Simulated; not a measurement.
# Ba2Fe2Se2OF2: orbital moments and g values

Aim: the g tensor that the resonance of Ba2Fe2Se2OF2 should show and the anisotropy of its spins, with the hyperfine coupling at the magnetic ion.

Method: DFT, PBE+U, plane-wave PAW, PAW set soft_2, collinear spin, scalar-relativistic.

## Step 1: The structure

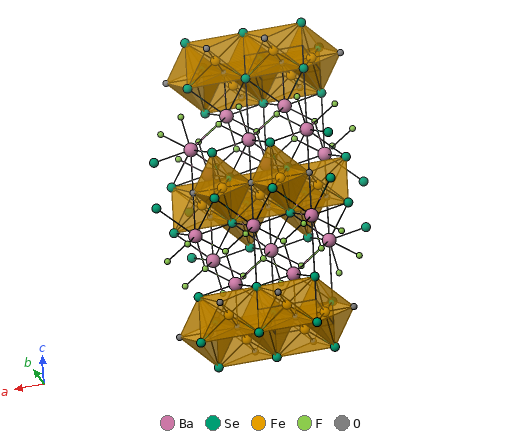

The cell as given, from a free direction (barium pink, selenium teal, iron orange, fluorine green, oxygen grey). 2×1×1 cells are drawn. This picture shows the conventional cell, with its axes. Some periodic images of atoms are drawn too.

The structure is an entry of the Crystallography Open Database.

The 2 Fe moments of the cell that is run start parallel. In a paramagnet exchange averages the ions' tensors into one line, which the cell's tensor stands for; it tells nothing where the spins pair up instead.

## Step 2: Spin density and spin-orbit coupling

One collinear run gives the spin density, also at the nuclei; a second pass then couples the two spin channels by spin-orbit coupling for several directions of the moment, which gives orbital moments and direction energies. U = 4 eV on Fe is meant to offset the tendency of semilocal functionals to spread the spin.

File input.yaml:

```yaml
crystal:
  lattice:
    - [-2.0973, 2.0973, 9.761]
    - [2.0973, -2.0973, 9.761]
    - [2.0973, 2.0973, -9.761]
  atoms:
    - { symbol: Ba, position: [0.330575, 0.330575, 0.0] }
    - { symbol: Ba, position: [0.669425, 0.669425, 0.0] }
    - { symbol: Se, position: [0.91018, 0.91018, 0.0] }
    - { symbol: Se, position: [0.08982, 0.08982, 0.0] }
    - { symbol: Fe, position: [0.5, 0.0, 0.5], spin: 4.0 }
    - { symbol: Fe, position: [0.0, 0.5, 0.5], spin: 4.0 }
    - { symbol: F, position: [0.75, 0.25, 0.5] }
    - { symbol: F, position: [0.25, 0.75, 0.5] }
    - { symbol: O, position: [0.5, 0.5, 0.0] }
magnetization:
  spin_polarized: true
kpoints:
  mp_grid: { grid: [6, 6, 6] }
scf:
  lower_state_search: "off"
  occupations: { method: fermi_dirac, width: 0.01 }
hamiltonian:
  xc: pbe
  hubbard: [{ species: Fe, l: d, u_eff: 4 }]
output:
  efg:
    contact_densities: true
    quadrupole_moments_barn: { Ba: 0.236, O: -0.02558 }
  forces: true
  eigenstates:
    nscf_kmesh: { grid: [6, 6, 6] }
    top_band: c82
    magnetocrystalline_anisotropy:
      directions:
# [... lines on directions and stored grids left out ...]
```

On the command line:

```
$ dft run input.yaml --threads 2 --pin off --max-ram 5120MiB --backend cpu --events-out ev --progress --plain --runs-dir out
```

Numbers of over 12 decimals in the logs are rounded to 6 here.

The program printed:

```text
basis.fft_grid_basis auto: the FFT boxes are laid along the combinations [[1, -1, 0], [0, 1, 0], [1, 0, 1]] of the cell's own vectors, 5.932, 10.202 and 4.195 Å long. The dense box has 40×72×30 points. Along the cell's own vectors, as sized, it would have 72×72×72, 4.32 times as many. Of the 16 symmetry operations that the crystal satisfies within crystal.symmetry.tolerance (time reversal apart; of a slab, those that [...]
[...]
Ba: output.efg is read without spin–orbit coupling, which moves field gradients at and beside such atoms by some per cent and up to a factor of two; PAW files take it under magnetization.noncollinear and magnetization.spin_orbit
Engine: dft, aarch64-unknown-linux-gnu
Pseudopotentials: kind: paw
Pseudopotential: Ba, paw, valence charge 10, recommended cutoff 420 eV (normal), Ba.paw
Pseudopotential: Se, paw, valence charge 16, recommended cutoff 420 eV (normal), Se.paw
Pseudopotential: Fe, paw, valence charge 16, recommended cutoff 420 eV (normal), Fe.paw
Pseudopotential: F, paw, valence charge 7, recommended cutoff 420 eV (normal), F.paw
Pseudopotential: O, paw, valence charge 6, recommended cutoff 420 eV (normal), O.paw
Functional definition: PBE
  parameter kappa = 0.804
  parameter beta = 0.066725
  exchange = pbe_x(kappa = kappa, mu = beta*pi^2/3)
  correlation = pbe_c(beta = beta)
Crystal: 9 atoms, lattice volume = 171.742 Å³
Basis set: ecut = 420 eV, 3309 PW (Γ), FFT grids on a1−a2, a2, a1+a3, exchange–correlation on 80×144×60 points (8 copies of the dense FFT grid, shifted against one another)
Bands: 68, of which v1, the nominal top of the filled ones, is band 52 counted from 1 (51 counted from 0)
Symmetry: 16 space group operations
Space group: I4/mmm (ITA 139), of the structure as read, at distance tolerance 5.6e-5 Å
Magnetic group: BNS 139.531 (UNI 1191), of the structure as read, at distance tolerance 5.6e-5 Å
k-points: 30 of 216
Non-local potential: Ba, projectors of the file, l = 0: 3, l = 1: 2, l = 2: 2, l = 3: 2
Non-local potential: Se, projectors of the file, l = 0: 2, l = 1: 2, l = 2: 3, l = 3: 1
Non-local potential: Fe, projectors of the file, l = 0: 3, l = 1: 2, l = 2: 3, l = 3: 1
Non-local potential: F, projectors of the file, l = 0: 2, l = 1: 2, l = 2: 1
Non-local potential: O, projectors of the file, l = 0: 2, l = 1: 2, l = 2: 1
PAW form: soft (Blöchl's): semilocal exchange-correlation on the pseudo side does not see the compensation charge
PAW one-centre angular grid: Ba, 194 points (default); XC on 64 Gauss nodes
PAW one-centre angular grid: Se, 590 points (default); XC on 64 Gauss nodes
PAW one-centre angular grid: Fe, 590 points (default); XC on 64 Gauss nodes
PAW one-centre angular grid: F, 110 points (default); XC on 64 Gauss nodes
PAW one-centre angular grid: O, 110 points (default); XC on 64 Gauss nodes
Initial density: superposition of atomic densities (chi_scale 0.1, normalization cell, long waves kept whole (reshape's long-wave potential 1.86 eV rms))
Starting moments: Σ|m| = 8 μB on 2 of 9 sites
Initial wavefunctions: pseudopotential atomic-orbital guess
Functional: x = pbe(κ = 0.804, μ = 0.219515), c = pbe(β = 0.066725)
SCF iter   1: F=—  HF=-34069.891351 eV  |F-HF|=—  |Δ(HF+E_count)|=         —  Δρ=4.17e-1 (↑2.41e-1 ↓4.17e-1)  dr2=1.79e3  dr2_m=3.57e1  M=0.759 μB ∫|m|=0.829 μB  β_m=0.30  ethr=3.10e-3  ⟨swp⟩=8.0  Hψ=18582  notcnv=0  defer=16
preconditioner: auto → Kerker (q_TF=auto, 2.509 Å⁻¹)  [metal: Δε(μ)=0.008 eV  Ē_g=12.408 eV  σ=0.010 eV  W_gap=0.19  n_scr=50 (ndim 8)  ℏωp=22.5 eV  f_vac=0.000  D(μ)=6.25/eV (n_scr^D=50)]
spin=Collinear: Kerker preconditioning applied to the charge; magnetization (m = ρ↑ − ρ↓) channel mixes plain (no charge-response kernel on spin).
SCF iter   2: F=—  HF=-34004.654176 eV  |F-HF|=—  |Δ(HF+E_count)|=    6.52e1  Δρ=1.23e-1 (↑1.23e-1 ↓1.20e-1)  dr2=6.37e1  dr2_m=1.79e-1  M=8.084 μB ∫|m|=8.283 μB  β_m=0.30  ethr=3.10e-3  ⟨swp⟩=4.9  Hψ=12755  notcnv=0  defer=602
SCF iter   3: F=—  HF=-33992.251560 eV  |F-HF|=—  |Δ(HF+E_count)|=    1.24e1  Δρ=5.72e-2 (↑4.91e-2 ↓5.72e-2)  dr2=1.60e1  dr2_m=1.74e-1  M=8.000 μB ∫|m|=8.079 μB  β_m=0.30  ethr=3.10e-3  ⟨swp⟩=4.2  Hψ=10469  notcnv=0  defer=438
Mixer restart at iter 3: flushing history
spin-set hold released at iteration 3 (the charge has settled, or the pull on large starting moments outlasts its swing): the magnetisation degrees of freedom join the quasi-Newton model from the next iteration; the mixer history was flushed
SCF iter   4: F=—  HF=-33990.367848 eV  |F-HF|=—  |Δ(HF+E_count)|=    1.88e0  Δρ=3.01e-2 (↑1.98e-2 ↓3.01e-2)  dr2=7.87e0  dr2_m=1.95e-1  M=8.000 μB ∫|m|=8.058 μB  β_m=0.42  ethr=3.10e-3  ⟨swp⟩=2.6  Hψ=8521  notcnv=0  defer=497
SCF iter   5: F=—  HF=-33990.468715 eV  |F-HF|=—  |Δ(HF+E_count)|=   1.01e-1  Δρ=2.30e-2 (↑9.36e-3 ↓2.30e-2)  dr2=5.51e0  dr2_m=1.83e-1  M=7.944 μB ∫|m|=8.008 μB  β_m=0.46  ethr=3.10e-3  ⟨swp⟩=2.2  Hψ=7157  notcnv=0  defer=501
SCF iter   6: F=—  HF=-33990.784968 eV  |F-HF|=—  |Δ(HF+E_count)|=   3.16e-1  Δρ=9.72e-3 (↑9.72e-3 ↓9.72e-3)  dr2=3.06e0  dr2_m=1.03e-2  M=8.000 μB ∫|m|=8.044 μB  β_m=0.58  ethr=3.10e-3  ⟨swp⟩=3.0  Hψ=5777  notcnv=0  defer=496
SCF iter   7: F=—  HF=-33989.989806 eV  |F-HF|=—  |Δ(HF+E_count)|=   7.95e-1  Δρ=1.36e-2 (↑4.31e-3 ↓1.36e-2)  dr2=1.21e0  dr2_m=7.24e-2  M=8.000 μB ∫|m|=8.038 μB  β_m=0.79  ethr=2.94e-3  ⟨swp⟩=3.2  Hψ=6100  notcnv=0  defer=482
SCF iter   8: F=—  HF=-33990.229259 eV  |F-HF|=—  |Δ(HF+E_count)|=   2.39e-1  Δρ=4.94e-3 (↑4.58e-3 ↓4.94e-3)  dr2=1.09e0  dr2_m=3.38e-3  M=8.000 μB ∫|m|=8.039 μB  β_m=0.90  ethr=1.17e-3  ⟨swp⟩=2.5  Hψ=5170  notcnv=0  defer=481
SCF iter   9: F=—  HF=-33989.989967 eV  |F-HF|=—  |Δ(HF+E_count)|=   2.39e-1  Δρ=2.56e-3 (↑2.35e-3 ↓2.56e-3)  dr2=1.79e-1  dr2_m=3.72e-4  M=8.000 μB ∫|m|=8.039 μB  β_m=0.94  ethr=1.05e-3  ⟨swp⟩=4.3  Hψ=6577  notcnv=0  defer=481
SCF iter  10: F=—  HF=-33989.958961 eV  |F-HF|=—  |Δ(HF+E_count)|=   3.10e-2  Δρ=2.20e-3 (↑2.20e-3 ↓2.13e-3)  dr2=2.47e-2  dr2_m=2.18e-4  M=8.000 μB ∫|m|=8.040 μB  β_m=0.82  ethr=1.72e-4  ⟨swp⟩=5.2  Hψ=8742  notcnv=0  defer=479
SCF iter  11: F=—  HF=-33989.953780 eV  |F-HF|=—  |Δ(HF+E_count)|=   5.18e-3  Δρ=9.08e-4 (↑5.42e-4 ↓9.08e-4)  dr2=3.96e-3  dr2_m=1.52e-4  M=8.000 μB ∫|m|=8.040 μB  β_m=0.89  ethr=2.38e-5  ⟨swp⟩=4.2  Hψ=7338  notcnv=0  defer=479
SCF iter  12: F=—  HF=-33989.953786 eV  |F-HF|=—  |Δ(HF+E_count)|=   6.20e-6  Δρ=6.14e-4 (↑2.74e-4 ↓6.14e-4)  dr2=5.87e-4  dr2_m=1.47e-4  M=8.000 μB ∫|m|=8.040 μB  β_m=0.88  ethr=3.80e-6  ⟨swp⟩=3.3  Hψ=6790  notcnv=0  defer=479
SCF iter  13: F=—  HF=-33989.954379 eV  |F-HF|=—  |Δ(HF+E_count)|=   5.93e-4  Δρ=1.43e-4 (↑8.06e-5 ↓1.43e-4)  dr2=6.37e-5  dr2_m=6.15e-6  M=8.000 μB ∫|m|=8.040 μB  β_m=0.94  ethr=5.64e-7  ⟨swp⟩=2.7  Hψ=7195  notcnv=0  defer=479
SCF iter  14: F=—  HF=-33989.954632 eV  |F-HF|=—  |Δ(HF+E_count)|=   2.53e-4  Δρ=7.80e-5 (↑4.88e-5 ↓7.80e-5)  dr2=1.84e-5  dr2_m=1.85e-6  M=8.000 μB ∫|m|=8.040 μB  β_m=0.87  ethr=6.12e-8  ⟨swp⟩=2.0  Hψ=7013  notcnv=0  defer=479
SCF iter  15: F=—  HF=-33989.954637 eV  |F-HF|=—  |Δ(HF+E_count)|=   4.58e-6  Δρ=5.41e-5 (↑3.70e-5 ↓5.41e-5)  dr2=9.87e-6  dr2_m=5.02e-7  M=8.000 μB ∫|m|=8.040 μB  β_m=0.85  ethr=1.77e-8  ⟨swp⟩=2.2  Hψ=7020  notcnv=0  defer=479
SCF iter  16: F=—  HF=-33989.954639 eV  |F-HF|=—  |Δ(HF+E_count)|=   2.15e-6  Δρ=3.60e-5 (↑3.00e-5 ↓3.60e-5)  dr2=4.42e-6  dr2_m=1.29e-7  M=8.000 μB ∫|m|=8.040 μB  β_m=0.75  ethr=9.49e-9  ⟨swp⟩=2.2  Hψ=6891  notcnv=0  defer=479
SCF iter  17: F=—  HF=-33989.954638 eV  |F-HF|=—  |Δ(HF+E_count)|=   5.93e-7  Δρ=1.27e-5 (↑1.10e-5 ↓1.27e-5)  dr2=5.79e-7  dr2_m=3.57e-8  M=8.000 μB ∫|m|=8.040 μB  β_m=0.80  ethr=4.25e-9  ⟨swp⟩=2.0  Hψ=6681  notcnv=0  defer=479
SCF iter  18: F=-33989.954638 eV  HF=-33989.954638 eV  |F-HF|=5.98e-8  |Δ(HF+E_count)|=   5.18e-8  Δρ=5.64e-6 (↑3.57e-6 ↓5.64e-6)  dr2=9.38e-8  dr2_m=7.91e-9  M=8.000 μB ∫|m|=8.040 μB  ethr=9.62e-11  ⟨swp⟩=19.1  Hψ=38273  notcnv=0
SCF 1 converged in 18 iterations: F = -33989.954638 eV  dr2 = 9.38e-8
  greatest PAW one-centre occupation: 1.004 electrons in one spin orbital (limit 2), on the Fe atom at site 4 (counted from 0), in its partial waves of l = 1
NSCF: frozen V_eff on 30 k-points
Magnetocrystalline anisotropy: 0 of 30 k-points coupled
Magnetocrystalline anisotropy: 30 of 30 k-points coupled
SCF converged after 18 iterations
Magnetization: 8.0000 μB (56.0000 up, 48.0000 down)
Absolute magnetization: 8.0290 μB (∫|ρ↑−ρ↓|, with the PAW one-centre terms)
Spin contamination: 0.0193 ħ² per cell (⟨S²⟩ above its minimum at these occupations)
Per-site moments (μB) at R_I (Å): [(0.0094915, 1.081423), (0.0094915, 1.081423), (0.103824, 1.127666), (0.103824, 1.127666), (3.358137, 0.86513625), (3.358137, 0.86513625), (0.00265188, 1.081423), (0.00265188, 1.081423), (0.199660, 0.86513625)]
Free energy (F): -33989.954638 eV
Harris-Foulkes:  -33989.954638 eV  (|F-HF|=5.98e-8)
Internal energy: -33989.954638 eV  (E = F + TS)
E sigma→0 (E₀):  -33989.954638 eV
Fermi energy:    10.102260 eV
[...]
--- Forces (eV/Å), atoms counted from 1 ---
  atom   1  Ba     0.00000000     0.00000000     0.01629492
  atom   2  Ba     0.00000000     0.00000000    -0.01629492
  atom   3  Se    -0.00000000     0.00000000    -0.24334387
  atom   4  Se    -0.00000000     0.00000000     0.24334387
  atom   5  Fe     0.00000000     0.00000000     0.00000000
  atom   6  Fe     0.00000000     0.00000000     0.00000000
  atom   7  F      0.00000000    -0.00000000     0.00000000
  atom   8  F      0.00000000    -0.00000000     0.00000000
  atom   9  O      0.00000000     0.00000000     0.00000000
  max |Σ_I F_I| component: 1.08e-19 eV/Å
--- PAW observables at the nuclei: V_zz in 10²¹ V/m², potentials from the cell's mean, atoms counted from 1 ---
[...]
atom   2  Ba V_zz =    -1.191166   η = 0.0000   by run symmetry: allowed   C_q = -6.7973 MHz
            electrostatic potential = -9624.642106 V   contact ρ = 2065459.075033 e/Å³   contact ρ_s (e/Å³): all electrons +0.686924, valence +0.666543
  atom   3  Se V_zz =    -4.413913   η = 0.0000   by run symmetry: allowed
            electrostatic potential = -4713.128001 V   contact ρ = 262873.728552 e/Å³   contact ρ_s (e/Å³): all electrons +2.826233, valence +2.610895
  atom   4  Se V_zz =    -4.413913   η = 0.0000   by run symmetry: allowed
            electrostatic potential = -4713.128001 V   contact ρ = 262873.728552 e/Å³   contact ρ_s (e/Å³): all electrons +2.826233, valence +2.610895
  atom   5  Fe V_zz =   +13.818067   η = 0.0130   by run symmetry: allowed
            electrostatic potential = -3204.871523 V   contact ρ = 100560.419519 e/Å³   contact ρ_s (e/Å³): all electrons -2.851350, valence +5.655710
  atom   6  Fe V_zz =   +13.818067   η = 0.0130   by run symmetry: allowed
            electrostatic potential = -3204.871523 V   contact ρ = 100560.419519 e/Å³   contact ρ_s (e/Å³): all electrons -2.851350, valence +5.655710
[...]
atom   9  O  V_zz =    -5.065186   η = 0.0000   by run symmetry: allowed   C_q = +3.1329 MHz
            electrostatic potential = -625.414011 V   contact ρ = 2157.627414 e/Å³   contact ρ_s (e/Å³): all electrons +1.853614, valence +2.117899
--- Band table (eV; the first three rows and the last of 60) ---
[...]
Occupation matrices written to <dir>
```

It took 7.3 min on 2 threads of Arm Neoverse N1, shared host; peak memory 1.4 GiB; 14 min of CPU time.

The cell carries 8.00 μB, S = 2 on each ion. Fe (atom 6) has 2 O at 2.10 Å round it and 3.36 μB in its sphere.

From the anisotropy table, summed over the spheres:

| direction | energy (meV) | orbital moment (μB) | on atom 6 (μB) |
| --- | --- | --- | --- |
| [1 0 0] | 0.0000 | 0.1746 | 0.0729 |
| [0 1 0] | 0.0000 | 0.1746 | 0.1005 |
| [0 0 1] | 0.9252 | 0.1611 | 0.0788 |
| [1 1 0] | 0.0008 | 0.1745 | 0.0866 |
| [1 0 1] | 0.4674 | 0.1677 | 0.0757 |
| [0 1 1] | 0.4674 | 0.1677 | 0.0896 |
| [1 1 1] | 0.3130 | 0.1700 | 0.0840 |

With g(n) = 2.0023 + L(n)/S, L and S summed over the cell's ions (S = 4), fitted to a symmetric tensor and averaged over the point group, the principal values are:

| g | axis x | axis y | axis z |
| --- | --- | --- | --- |
| 2.0426 | 0.00 | 0.00 | 1.00 |
| 2.0460 | 0.00 | 1.00 | 0.00 |
| 2.0460 | 1.00 | 0.00 | 0.00 |

One ion alone (atom 6, its own sphere) gives 2.039, 2.042, 2.053. The cell's tensor averages over ions whose axes differ and adds the ligands' share.

The direction energies per ion, fitted to a tensor and divided by S(S − 1/2), give D = +1.24 cm⁻¹ (+37.3 GHz).

Isotropic hyperfine couplings from the spin density at the nuclei:

| atom | nucleus | atoms with this value | A_iso (MHz) |
| --- | --- | --- | --- |
| 3 | ⁷⁷Se | 2 | 89.6 |
| 9 | ¹⁷O | 1 | -41.6 |
| 5 | ⁵⁷Fe | 2 | -15.3 |
| 1 | ¹³⁷Ba | 2 | 12.7 |
| 7 | ¹⁹F | 2 | 3.1 |

The ion's own value rests on core polarisation and comes out too small in this program at this level.

## Step 3: Levels and settings side by side

No level is known beforehand to be right for these quantities, so U, numerical settings and the datasets are varied. Also left out: PBE and LDA, where the gap closes (under 0.06 eV), so that a single-ion reading fails.

Times are on 2 threads of Arm Neoverse N1, shared host.

| run | mesh | time | moment (μB) | g₁ | g₂ | g₃ | D (MHz) | A_iso ⁵⁷Fe (MHz) | A_iso ⁷⁷Se (MHz) |
| --- | --- | --- | --- | --- | --- | --- | --- | --- | --- |
| PBE+U Fe 4 eV | 6×6×6 | 7.3 min | 4.00 | 2.0426 | 2.0460 | 2.0460 | 37284 | -15.3 | 89.6 |
| PBE+U Fe 5.5 eV | 6×6×6 | 6.7 min | 4.00 | 2.0411 | 2.0467 | 2.0467 | 42039 | -15.0 | 83.9 |
| PBE+U Fe 4 eV, coarser mesh | 4×4×4 | 4.9 min | 4.00 | 2.0418 | 2.0460 | 2.0460 | 40177 | -15.3 | 88.9 |
| PBE+U Fe 4 eV, JTH datasets | 6×6×6 | 16 min | 4.00 | 2.0406 | 2.0438 | 2.0438 | 36149 | -14.7 | 90.0 |

## Step 4: Summary of results

* spin: S = 2 on Fe, 2 O at 2.10 Å
* g: ⊥ 2.0460, ∥ 2.0426
* D: +1.24 cm⁻¹ (+37.3 GHz)
* A_iso on Se, atom 3: 89.6 MHz (⁷⁷Se)
* A_iso on O, atom 9: -41.6 MHz (¹⁷O)
* A_iso on Fe, atom 5: -15.3 MHz (⁵⁷Fe)
* A_iso on Ba, atom 1: 12.7 MHz (¹³⁷Ba)

**Reading.** As a paramagnet of local spins, Ba2Fe2Se2OF2 has S = 2 on each ion and g = ⊥ 2.0460, ∥ 2.0426, with D = +1.24 cm⁻¹ (+37.3 GHz) (PBE+U Fe 4 eV); the run puts the contact coupling on Fe at -15 MHz. The shift is positive: in a shell more than half full the orbital moment adds to the spin. D > 0: the spin prefers the plane across the main axis. The mean g shift is +0.043 at U = 4 eV and +0.043 at U = 5.5 eV. The run with coarser mesh moves g by 0.0008. Over the levels the principal g values move by up to 0.0015. Other datasets (JTH, at their own cutoff of 1500 eV) move it by 0.0021. Over the levels whose D holds up it spans +1.24 cm⁻¹ (+37.3 GHz) to +1.4 cm⁻¹ (+42 GHz). Orbital moments are counted in the atomic spheres alone. The contact coupling of a d ion comes from core polarisation, which the runs underestimate, at times by more than half, by the functional and perhaps by the program's treatment of the core; the orbital part of the hyperfine coupling isn't included. Contact couplings are scalar-relativistic, without spin-orbit terms, which matters on the heavy nuclei. The parallel pattern is a device, not a claim about the crystal's order. In it the couplings also hold the fields sent by neighbouring ions, which cancel in part in other patterns, so they aren't those of a dilute ion. In a concentrated magnet the direction energies also hold anisotropic exchange.

[Logs are printed without paths, hosts, clocks, repeated set-up lines and the standing remarks that a program may print on its own settings, such as how far it seeks lower states.]

[Hosts, paths, dates, database ids (printed as entryN), source tags and the programs' standing remarks are cut or masked in the printed files.]

[A later check with an all-electron program, on Mn²⁺ in one crystal, gave about the same coupling, so for Mn the shortfall against experiment is probably not the program's treatment of the core; other ions were not checked so.]
